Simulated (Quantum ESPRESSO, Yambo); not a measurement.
A series of runs on SiC (F-43m).

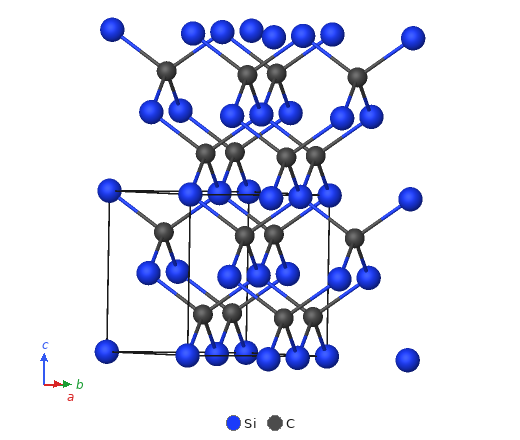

The structure (silicon blue, carbon dark grey). Bonds to atoms that aren't drawn are left out. 2×1×2 conventional cells are drawn. Some periodic images of atoms are drawn too.

It takes space group F-43m (No. 216, cubic). Conventional cell: a = 4.358 Å, b = 4.358 Å, c = 4.358 Å, α = 90.00°, β = 90.00°, γ = 90.00°. Nearest to Si lie 4 C at 1.89 Å. C has 4 Si at 1.89 Å nearest. Farther neighbours are not listed.

```xyz
2
Lattice="0.0000 2.1790 2.1790 2.1790 0.0000 2.1790 2.1790 2.1790 0.0000" Properties=species:S:1:pos:R:3 pbc="T T T"
Si    0.0000    0.0000    0.0000
C     1.0895    1.0895    1.0895
```

The cell and positions come from the Crystallography Open Database and are kept as given unless a step says otherwise.

Binding of the lowest exciton below the direct gap on several meshes. The term is the screened Coulomb energy of one cell of the mesh. Program: Yambo 5.3.0.

```csv
run,mesh cell's Coulomb term (eV),binding (eV)
12×12×12,0.1865,0.176
8×8×8,0.2742,0.251
6×6×6,0.3445,0.311
4×4×4,0.4199,0.370
```

Question: Fit the values against the mesh cell's Coulomb term by a straight line and predict the withheld run, 10×10×10 (mesh cell's Coulomb term = 0.2229). How good is the prediction?

Least squares: the means are x = 0.3063 and y = 0.277 eV; Σ(x − x̄)(y − ȳ) = 0.0248 and Σ(x − x̄)² = 0.02975, so the slope is 0.8335.

binding: 0.022 +0.8335 x eV, with an r.m.s. residual of 0.001 eV. It predicts 0.208 eV; the run gave 0.207 eV, a miss of −0.001 eV, 1 % of the range of the series. The prediction is good.

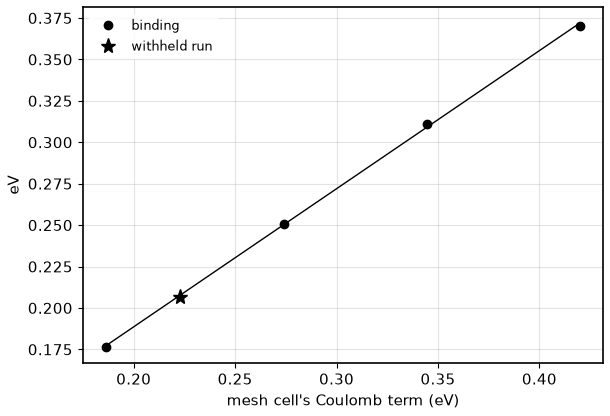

The fit and the withheld run.

The binding follows the mesh's own term while the mesh is too coarse to resolve the exciton, and levels off only beyond that, so no converged binding can be read from this line.

Limits: not at the basis limit; coarse k mesh.

Measured cost of this study's runs, whether or not they are used above (PBE, SiC, 2 atoms, cutoff 74 Ry), all on 4 MPI ranks of Arm Neoverse V1, shared host:

| program | run | k-mesh | bands | wall time |
| --- | --- | --- | --- | --- |
| Quantum ESPRESSO's pw.x | SCF | 8×8×8 | – | 2.2 s |
| Quantum ESPRESSO's pw.x | states at fixed density | 6×6×6 | 12 | 1.1 s |
| Quantum ESPRESSO's pw.x | states at fixed density | 8×8×8 | 12 | 1.5 s |
| Quantum ESPRESSO's pw.x | states at fixed density | 10×10×10 | 12 | 1.8 s |
| Quantum ESPRESSO's pw.x | states at fixed density | 12×12×12 | 12 | 2.3 s |

Each time is that of one step. Some steps read the files of earlier runs, which need not all be listed here.

[Paths, hosts, dates, memory and timing lines, banners, echoed tables and standing remarks are left out of the program output.]

[Logs are printed without paths, hosts, clocks, repeated set-up lines and the standing remarks that a program may print on its own settings, such as how far it seeks lower states.]

[Runs of the session that timed out or met a known fault of the program may be left out.]

[Hosts, paths, dates, database ids (printed as entryN), source tags and the programs' standing remarks are cut or masked in the printed files.]

[This study's Quantum ESPRESSO runs used version 7.5.]
